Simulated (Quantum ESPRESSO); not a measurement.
# How the atoms sit in PbSe

Clausthalite (PbSe) (space group Fm3̄m, No. 225), with a = 6.118 Å. Cell and atoms were relaxed with vdW-DF in Quantum ESPRESSO.

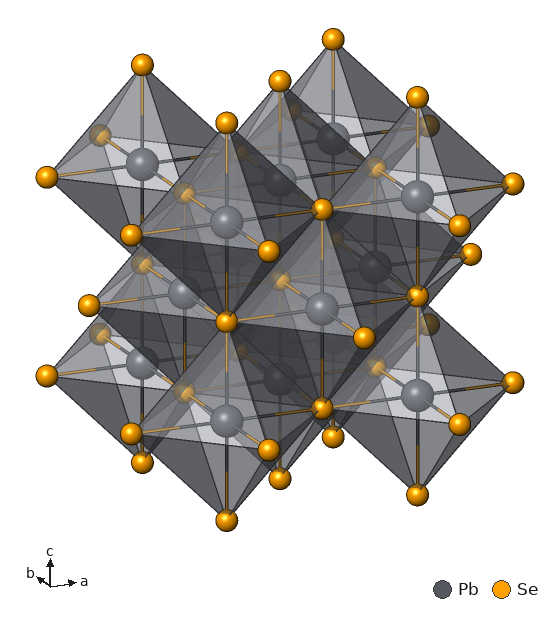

The Pb atoms sit inside the shaded polyhedra. The frame is the conventional cell. Atoms beyond the cell are drawn where they complete the neighbours of those inside.

Around each Pb lie six Se, at the corners of a regular octahedron, 3.06 Å away. The PbSe₆ octahedra share edges and corners with one another. Each Se is bound to six Pb. The bonds link all atoms into one three-dimensional net.

With 4 formula units in a cell of 229.0 Å³ the density is 8.30 g/cm³.

Cost of the run (Quantum ESPRESSO's pw.x, cell relaxation, vdW-DF-cx, PbSe, 2 atoms, k-mesh 8×8×8, cutoff 1170.1 eV): 41 s of wall time on 8 MPI ranks of Arm Neoverse V2, shared host.

[This study's Quantum ESPRESSO runs used version 7.5.]
